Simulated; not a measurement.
# From HSE06 to G0W0: WO3 (P4/nmm), part 2 of 2

Aim: the quasiparticle gap of WO3 (P4/nmm), starting from HSE06.

HSE06, then G0W0 on it, plane waves, PAW. Known limits of the many-body steps: finite bands, screening cutoff and k mesh; no spin-orbit coupling in G0W0.

So far. Step 2 (The starting point: HSE06): Over mesh and listed points the gap is 1.749 eV, from k = (0.000, 0.000, 0.500) to k = Γ. The least direct gap found is 1.756 eV, at k = Γ.

The database entry behind the starting cell lists a temperature of 1200 K, so it need not match the best structure at ambient conditions.

In doubt: masses and optical values from hybrid runs of this build are listed as unsure (step 3), which bears on the screening that GW takes from such a start.

## Step 3: The quasiparticle correction

G0W0 replaces the xc potential by a self-energy built once from the orbitals of the start. Levels are corrected in the window of bands that the input names, at points of the mesh.

This step: G0W0 on HSE06, plane waves, PAW.

input.yaml reads:

```yaml
crystal:
  lattice:
    - [5.3031, 0.0, 0.0]
    - [0.0, 5.3031, 0.0]
    - [0.0, 0.0, 3.9348]
  atoms:
    - { symbol: W, position: [0.5, 0.0, 0.9336] }
    - { symbol: W, position: [0.0, 0.5, 0.0664] }
    - { symbol: O, position: [0.25, 0.75, 0.0] }
    - { symbol: O, position: [0.75, 0.75, 0.0] }
    - { symbol: O, position: [0.75, 0.25, 0.0] }
    - { symbol: O, position: [0.25, 0.25, 0.0] }
    - { symbol: O, position: [0.5, 0.0, 0.494] }
    - { symbol: O, position: [0.0, 0.5, 0.506] }
kpoints:
  mp_grid: { grid: [4, 4, 4] }
hamiltonian:
  xc: hse06
scf:
  occupations: { method: fixed }
gw:
  n_empty_bands: 993
  ecut_chi: 250.0
  qp_bands: [v2, c2]
  qp_kpoints: band_edges
  screening: { model: contour_deformation }
```

Command:

```
dft run input.yaml --threads 3 --pin off --max-ram 64512MiB --backend cuda --events-out ev --progress --plain --runs-dir out --devices 1 --max-vram 24GiB  # rebuilt from the run's record
```

Numbers of over 12 decimals in the logs are rounded to 6 here.

The log of the run:

```text
GPUs: using 1 of 1 available (devices: 1).
[...]
GPU FFT provider: cuFFT
GPU libraries: cuBLAS 13.8.1, cuFFT 12.4.0, cuSOLVER 12.3.2
Crystal: 8 atoms, lattice volume = 110.658 Å³
Basis set: ecut = 420 eV, 2141 PW (Γ)
Bands: 40, of which v1, the nominal top of the filled ones, is band 32 counted from 1 (31 counted from 0)
Symmetry: 16 space group operations
[...]
k-points: 18 of 64
[...]
GPU buffer pool allocated for 34992 grid points (all kernels)
[...]
SCF iter   1: F=—  HF=-24176.694893 eV  |F-HF|=—  |Δ(HF+E_count)|=         —  Δρ=5.78e-3  dr2=4.21e-2  ethr=1.77e-3  ⟨swp⟩=6.3  Hψ=3182  notcnv=0
[...]
SCF iter   5: F=-24176.689421 eV  HF=-24176.689423 eV  |F-HF|=2.15e-6  |Δ(HF+E_count)|=   7.88e-5  Δρ=2.10e-4  dr2=2.77e-5  ethr=8.88e-7  ⟨swp⟩=3.0  Hψ=1695  notcnv=0
SCF 1 stopped early in 5 iterations: F = -24176.689421 eV  dr2 = 2.77e-5
[...]
GPU FFT provider: cuFFT
GPU libraries: cuBLAS 13.8.1, cuFFT 12.4.0, cuSOLVER 12.3.2
[...]
GPU buffer pool allocated for 34992 grid points (all kernels)
[...]
Frozen-core exchange: fock
SCF iter   1: F=—  HF=-24176.581696 eV  |F-HF|=—  |Δ(HF+E_count)|=         —  Δρ=1.69e-2  dr2=5.16e-1  ethr=4.32e-7  ⟨swp⟩=7.2  Hψ=3877  notcnv=0
[...]
SCF iter   7: F=-24176.465551 eV  HF=-24176.465559 eV  |F-HF|=7.85e-6  |Δ(HF+E_count)|=   3.02e-5  Δρ=1.49e-4  dr2=1.79e-5  ethr=1.93e-7  ⟨swp⟩=2.0  Hψ=1584  notcnv=0
SCF 2 stopped early in 7 iterations: F = -24176.465551 eV  dr2 = 1.79e-5
hybrid outer 1: dexx = +3.312e-2 eV, tail = 9.08e-5 eV
GPU FFT provider: cuFFT
GPU libraries: cuBLAS 13.8.1, cuFFT 12.4.0, cuSOLVER 12.3.2
GPU buffer pool allocated for 34992 grid points (all kernels)
[...]
Frozen-core exchange: fock
SCF iter   1: F=—  HF=-24176.465122 eV  |F-HF|=—  |Δ(HF+E_count)|=         —  Δρ=1.30e-4  dr2=1.85e-5  ethr=7.09e-7  ⟨swp⟩=2.7  Hψ=1604  notcnv=0
[...]
SCF iter   4: F=-24176.465120 eV  HF=-24176.465120 eV  |F-HF|=2.36e-9  |Δ(HF+E_count)|=   4.42e-8  Δρ=2.05e-6  dr2=7.19e-9  ethr=2.40e-10  ⟨swp⟩=3.0  Hψ=1701  notcnv=0
SCF 3 converged in 4 iterations: F = -24176.465120 eV  dr2 = 7.19e-9
[...]
NSCF: frozen V_eff on 18 k-points
Exchange-term sweep: 0 of 18 (spin, k) points
Exchange-term sweep: 1 of 18 (spin, k) points
Exchange-term sweep: 2 of 18 (spin, k) points
Exchange-term sweep: 3 of 18 (spin, k) points
Exchange-term sweep: 4 of 18 (spin, k) points
Exchange-term sweep: 5 of 18 (spin, k) points
Exchange-term sweep: 6 of 18 (spin, k) points
Exchange-term sweep: 7 of 18 (spin, k) points
Exchange-term sweep: 8 of 18 (spin, k) points
Exchange-term sweep: 9 of 18 (spin, k) points
Exchange-term sweep: 10 of 18 (spin, k) points
Exchange-term sweep: 11 of 18 (spin, k) points
Exchange-term sweep: 12 of 18 (spin, k) points
Exchange-term sweep: 13 of 18 (spin, k) points
Exchange-term sweep: 14 of 18 (spin, k) points
Exchange-term sweep: 15 of 18 (spin, k) points
Exchange-term sweep: 16 of 18 (spin, k) points
Exchange-term sweep: 17 of 18 (spin, k) points
Exchange-term sweep: 18 of 18 (spin, k) points
G₀W₀ screening: q 1/18
[... further progress lines ...]
[...]
Free energy (F): -24176.465120 eV
Frozen-core exchange: fock
[...]
Internal energy: -24176.465120 eV  (E = F + TS)
E sigma→0 (E₀):  -24176.465120 eV
Fermi energy:    5.151105 eV
[...]
--- Band table (eV; the first three rows and the last of 18) ---
  k-point 0: bands = [... 28 lower, 3.7972, 3.9482, 3.9482, 5.1437, 6.8996, 7.9728, 7.9728, 11.4603]
  k-point 1: bands = [... 28 lower, 3.9023, 4.0880, 4.0880, 5.1477, 6.9087, 9.2508, 9.2508, 11.9831]
  k-point 2: bands = [... 28 lower, 3.9322, 4.7444, 4.7444, 5.1511, 6.9169, 10.4538, 10.4538, 12.0945]
  k-point 17: bands = [... 28 lower, 3.1302, 3.1302, 4.7092, 4.7092, 10.4862, 10.4862, 10.6933, 10.6933]
  guard bands above this table: 4 of the run's 40 bands. The solve was not asked for them (output.publish_guard_bands: true or output.eigenvalues: true publishes all)
--- G₀W₀: contour deformation, 7 samples at zero and on the imaginary axis and 1 off it, 64 q-points, 993 empty bands' worth ---
  eigenvalues of the whole cell's RPA ε∞ on this k-mesh (on a slab, of 1 + 4πα/V) = 3.6654, 5.2988, 5.2988; static W/v taken at q = 0 is 0.219124
  bands read: the sum over 1025 bands ends inside a degenerate multiplet in 9 slots, whose members it reads at an even weight; the widest, k=6: bands 1025 to 1026 (counted from 1) at 1/2 each
  gw.qp_kpoints: band_edges: 10 of 18 stored k-points solved, in 1 pass; an edge of the gap read off the rows below is read off those points alone
    valence top: of the k-points left out ik 14 came nearest to being solved in a further pass, in band 32 (counted from 1, as in the quasiparticle table): it holds the edge there only if its correction is more favourable than any solved in that band by at least 0.541 eV; those differ by 0.087 eV
    conduction bottom: of the k-points left out ik 12 came nearest to being solved in a further pass, in band 33 (counted from 1, as in the quasiparticle table): it holds the edge there only if its correction is more favourable than any solved in that band by at least 1.752 eV; those differ by 0.219 eV
    ik  band        ε_KS         Σx   Σc(E_QP)       V_xc       Z   E_QP_lin       E_QP  E_QP is
     0    31      3.9482   -25.9844     3.8310   -22.1796  0.7423     3.9743     3.9743  root
     0    32      5.1437   -26.5001     3.9833   -22.6067  0.7415     5.2335     5.2337  root
     0    33      6.8996   -15.0218    -4.2348   -19.4717  0.8104     7.1152     7.1148  root
     0    34      7.9728   -15.1490    -4.0987   -19.6127  0.8027     8.3392     8.3379  root
     1    31      4.0880   -25.6858     3.9119   -21.7744  0.7400     4.0885     4.0885  root
     1    32      5.1477   -26.5114     3.9861   -22.6156  0.7415     5.2378     5.2380  root
     1    33      6.9087   -15.0102    -4.2417   -19.4664  0.8103     7.1236     7.1232  root
     1    34      9.2508   -16.1052    -4.2506   -20.7652  0.7873     9.6623     9.6602  root
     2    31      4.7444   -26.3506     3.8825   -22.4803  0.7449     4.7567     4.7567  root
     2    32      5.1511   -26.5225     3.9880   -22.6257  0.7415     5.2422     5.2423  root
     2    33      6.9169   -14.9933    -4.2477   -19.4545  0.8103     7.1308     7.1304  root
     2    34     10.4538   -16.8844    -4.5730   -21.8934  0.7698    10.8929    10.8899  root
     3    31      3.9197   -25.5988     3.9626   -21.6809  0.7343     3.9642     3.9643  root
     3    32      4.8506   -26.2396     3.9989   -22.3179  0.7397     4.9277     4.9279  root
     3    33      8.1274   -15.8834    -4.0960   -20.2530  0.7937     8.4019     8.4010  root
     3    34      8.5034   -15.4895    -4.1337   -19.9975  0.7970     8.8793     8.8777  root
     4    31      4.1169   -25.7437     3.9478   -21.8057  0.7391     4.1268     4.1268  root
     4    32      4.8568   -26.2590     4.0047   -22.3324  0.7396     4.9347     4.9348  root
     4    33      8.1253   -15.8360    -4.1079   -20.2154  0.7939     8.3977     8.3968  root
     4    34      9.5390   -15.9153    -4.3744   -20.6796  0.7856     9.9309     9.9289  root
     5    31      4.6693   -26.2973     3.9005   -22.4077  0.7444     4.6803     4.6803  root
     5    32      4.8566   -26.2641     4.0121   -22.3309  0.7395     4.9354     4.9356  root
     5    33      8.1294   -15.8148    -4.1142   -20.1992  0.7939     8.4004     8.3996  root
     5    34     10.6209   -16.6068    -4.6883   -21.7024  0.7693    11.0310    11.0282  root
     9    31      3.5945   -26.0215     4.0280   -21.9993  0.7408     3.6002     3.6002  root
     9    32      4.4186   -25.7593     3.9818   -21.8321  0.7371     4.4733     4.4733  root
     9    33      8.0519   -15.2767    -4.0918   -19.7399  0.8012     8.4247     8.4233  root
     9    34      9.0088   -16.4376    -4.2061   -20.9473  0.7807     9.3137     9.3124  root
    11    31      4.4503   -25.8508     4.0304   -21.8798  0.7367     4.5096     4.5097  root
    11    32      4.7185   -26.3454     3.9007   -22.4531  0.7448     4.7270     4.7270  root
    11    33      9.0018   -16.3405    -4.2188   -20.8578  0.7812     9.3016     9.3004  root
    11    34     10.4680   -16.8819    -4.5858   -21.9021  0.7695    10.9054    10.9024  root
    15    31      3.5427   -26.1677     4.0040   -22.1675  0.7415     3.5466     3.5466  root
    15    32      3.5427   -26.1677     4.0040   -22.1675  0.7415     3.5466     3.5466  root
    15    33      8.1267   -15.3097    -4.1202   -19.8053  0.8003     8.5036     8.5021  root
    15    34      8.1267   -15.3097    -4.1202   -19.8053  0.8003     8.5036     8.5021  root
    17    31      4.7092   -26.3371     3.9061   -22.4382  0.7447     4.7165     4.7165  root
    17    32      4.7092   -26.3371     3.9061   -22.4382  0.7447     4.7165     4.7165  root
    17    33     10.4862   -16.8339    -4.5987   -21.8654  0.7695    10.9220    10.9190  root
    17    34     10.4862   -16.8339    -4.5987   -21.8654  0.7695    10.9220    10.9190  root
```

Wall time 4.4 min (1 × NVIDIA H100 80GB HBM3 (shared by 3 runs) with 3 threads of AMD EPYC 7R13 (Zen 3), shared host); peak memory 4.8 GiB; 6.7 min of CPU time.

Numbers from this step:

- bands summed: 1025
- RPA ε∞ on this mesh (eigenvalues): 3.665, 5.299, 5.299
- plane waves in the screening matrix: 979
- q-points in the mesh: 64
- G0W0 gap over the corrected points: 1.872 eV
- k of the valence top: 0, 0, -0.5
- k of the conduction bottom: 0, 0, 0
- starting gap on the mesh: 1.749 eV
- Z at the valence top: 0.7415
- Z at the conduction bottom: 0.8104
- least direct G0W0 gap over the corrected points: 1.881 eV

Over 10 of 18 irreducible mesh points the G0W0 gap is 1.872 eV, from k = (0.000, 0.000, -0.500) to k = Γ. The HSE06 gap of this run on the mesh is 1.749 eV. The two states that bound the G0W0 gap lie that far apart at the start, so the correction of the gap is 1.872 − 1.749 = +0.123 eV.

Labels follow the order of the start: v1 is the top filled band, c1 the lowest empty one; levels that stay degenerate share a row, the window can cut a multiplet, doubted levels are not marked in this list, bands outside the window were not corrected, and the list may be a part of the corrected levels. The levels before and after the correction (eV, zero at the valence-band top of each column):

|  | conduction bottom | valence top |
| --- | --- | --- |
| HSE06 | 1.75 | 0.00 |
| G0W0 | 1.87 | 0.00 |

|  | level | occupation | energy (eV) |
| --- | --- | --- | --- |
| HSE06 | Γ v2 | 2 | -1.203 |
| HSE06 | Γ v1 | 2 | -0.007 |
| HSE06 | Γ c1 | 0 | 1.749 |
| HSE06 | Γ c2 | 0 | 2.822 |
| HSE06 | (0 0 -0.5) v2 | 2 | -0.407 |
| HSE06 | (0 0 -0.5) v1 | 2 | 0.000 |
| HSE06 | (0 0 -0.5) c1 | 0 | 1.766 |
| HSE06 | (0 0 -0.5) c2 | 0 | 5.303 |
| G0W0 | Γ v2 | 2 | -1.268 |
| G0W0 | Γ v1 | 2 | -0.009 |
| G0W0 | Γ c1 | 0 | 1.872 |
| G0W0 | Γ c2 | 0 | 3.096 |
| G0W0 | (0 0 -0.5) v2 | 2 | -0.486 |
| G0W0 | (0 0 -0.5) v1 | 2 | 0.000 |
| G0W0 | (0 0 -0.5) c1 | 0 | 1.888 |
| G0W0 | (0 0 -0.5) c2 | 0 | 5.648 |

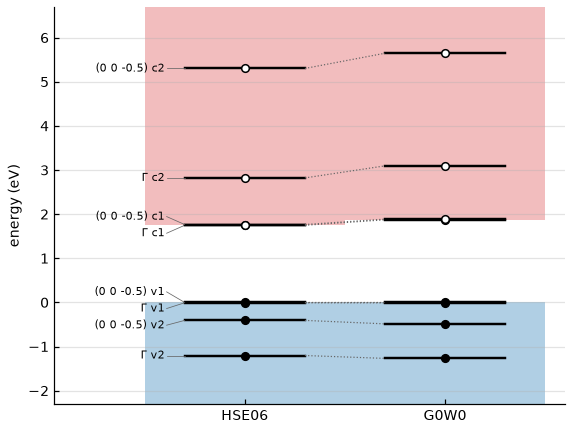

Levels before and after the correction. Shaded: valence and conduction bands. Filled marks are occupied levels, open marks empty ones.

The parts of the quasiparticle energy for the two states that bound the G0W0 gap, in eV on the run's own scale (QP = start + Σx + Σc − Vxc, with Σc at the quasiparticle energy):

| edge | k | band | start | Σx | Σc | Vxc | Z | QP |
| --- | --- | --- | --- | --- | --- | --- | --- | --- |
| valence top | (0.000, 0.000, -0.500) | 32 | 5.151 | −26.523 | 3.988 | −22.626 | 0.742 | 5.242 |
| conduction bottom | Γ | 33 | 6.900 | −15.022 | −4.235 | −19.472 | 0.810 | 7.115 |

For a hybrid start, Vxc holds its share of exact exchange.

## Step 4: The runs together

Each gap is the least one over the points named; times are wall times on shared hosts, not benchmarks. A G0W0 time includes the run's own self-consistent start. Runs with listed points see these and the mesh alone, so an edge that moves elsewhere is missed. Symmetry makes (0.000, 0.000, 0.500) and (0.000, 0.000, -0.500) one point.

| level | mesh | files, cutoff | bands summed, screening | points | gap (eV) | valence top | conduction bottom | least direct gap (eV) | time |
| --- | --- | --- | --- | --- | --- | --- | --- | --- | --- |
| HSE06 | 4×4×4 | soft_2 PAW, 420 eV | - | mesh and listed points | 1.749 | (0.000, 0.000, 0.500) | Γ | 1.756 | 22 s |
| G0W0@HSE06 | 4×4×4 | soft_2 PAW, 420 eV | 1025, 250 eV | 10 of 18 irreducible mesh points | 1.872 | (0.000, 0.000, -0.500) | Γ | 1.881 | 4.4 min |

## Step 5: Results

| Item | Value |
| --- | --- |
| HSE06 gap over mesh and listed points | 1.749 eV, from k = (0.000, 0.000, 0.500) to k = Γ |
| G0W0@HSE06 gap over 10 of 18 irreducible mesh points | 1.872 eV, from k = (0.000, 0.000, -0.500) to k = Γ |
| GW settings | 4×4×4 mesh, 993 empty bands, screening to 250 eV |
| known limits | finite bands, screening cutoff and k mesh; no spin-orbit coupling in G0W0 |

Over 10 of 18 irreducible mesh points the G0W0 gap is 1.872 eV, from k = (0.000, 0.000, -0.500) to k = Γ. The HSE06 gap of this run on the mesh is 1.749 eV. The two states that bound the G0W0 gap lie that far apart at the start, so the correction of the gap is 1.872 − 1.749 = +0.123 eV. The valence state moves by 5.242 − 5.151 = +0.091 eV and the conduction state by 7.115 − 6.900 = +0.215 eV, on the run's own scale; how far single levels stand from their limit in bands is not shown. Both edges that HSE06 shows over mesh and listed points lie at k points where levels were corrected. Levels at other points were not corrected, so a lower G0W0 gap elsewhere in the zone is not ruled out. No second run with other bands and screening cutoff is shown, so the distance to the basis limit is not known. On another start, G0W0@LDA runs of this series (4×4×4 mesh, soft_2 PAW; not shown as steps) give 1.479 eV with 195 bands and 75 eV, 1.499 eV with 493 bands and 150 eV and 1.571 eV with 1025 bands and 250 eV. G0W0 on other starts in this series, not shown as steps and not all at these settings: 1.571 eV on LDA (4×4×4, soft_2 PAW, 1025 bands, 250 eV) and 2.092 eV on PBE0 (4×4×4, soft_2 PAW, 1025 bands, 250 eV). Two runs of this series at another level, not shown as steps, test spin-orbit coupling. LDA+SOC against LDA: 0.475 − 0.517 = −0.042 eV, with the same mesh, set of files (read in its fully relativistic form for the spin-orbit run) and cutoff, and both edges at the same k points. The spin-orbit run sees mesh and listed points alone, so its gap is an upper bound: the coupling can move an edge off these points, and the change over the zone, its sign included where it is small, is not known. What spin-orbit coupling does to the G0W0 levels was not computed, so no sum with the G0W0 gap is formed. The G0W0 runs are scalar-relativistic. No pair of G0W0 runs that differ in the mesh alone is shown (4×4×4 is a supercell whose nearest images lie 16 Å apart), so the error from the mesh is not known here. G0W0 is shown with one set of atomic data (soft_2 PAW), so the error from the files is not known here.

[Paths, hosts, dates, memory and timing lines, banners, echoed tables and standing remarks are left out of the program output.]

[Logs are printed without paths, hosts, clocks, repeated set-up lines and the standing remarks that a program may print on its own settings, such as how far it seeks lower states.]

[Runs of the session that timed out or met a known fault of the program may be left out.]

[Cells called generated may have been cut or substituted from an entry of the Crystallography Open Database or the Materials Project.]

[Hosts, paths, dates, database ids (printed as entryN), source tags and the programs' standing remarks are cut or masked in the printed files.]

[Where an RPA ε∞ is given, it is that of the G0W0 mesh and is not shown converged in it. Names of k-points follow the symmetry that the program found, which can be lower than the space group named. Band edges on a path are those of the sampled points; other points can move an edge, and change direct to indirect where valleys lie close.]

[Hybrid gaps are those of their k-mesh and are not shown converged in it.]
